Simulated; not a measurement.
# Magnetic order in a calculation of BaMn₂P₂

BaMn₂P₂ (space group I4/mmm, No. 139). Collinear spins, PBE. Red arrows stand for moments up, blue ones for moments down; the arrows' direction in space is only a way to draw them. Other atoms are drawn small. Thin lines mark a cell that repeats in the calculation.

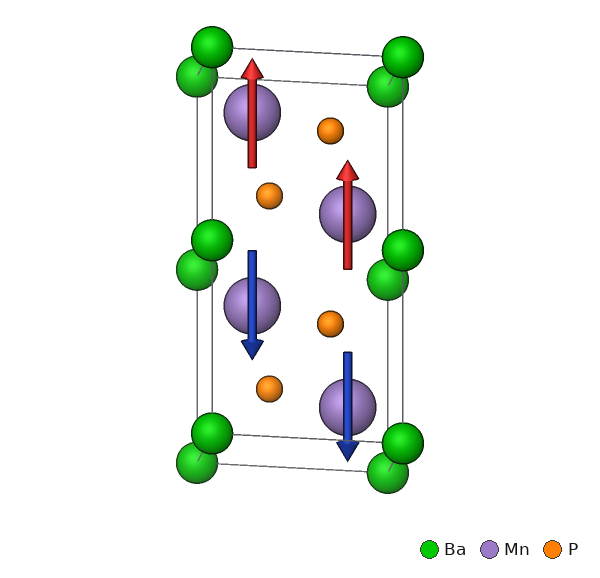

The Mn atoms carry 3.11 μB each, as the program attributes them to the atoms. Counted once each, as many moments point up as down, so the order is antiferromagnetic. Seen from any one Mn atom, of the 4 Mn at 2.85 Å, 2 are parallel and 2 antiparallel; of the 4 Mn at 4.04 Å, 2 are parallel and 2 antiparallel; all four Mn at 5.71 Å are antiparallel. Whether this order is the lowest in energy takes runs of other orders to tell.

Measured cost: 4 min on 4 threads of Arm Neoverse V2, shared host (SCF, PBE, spin-polarised, BaMn2P2, 10 atoms, k-mesh 16×8×16, cutoff 420 eV).
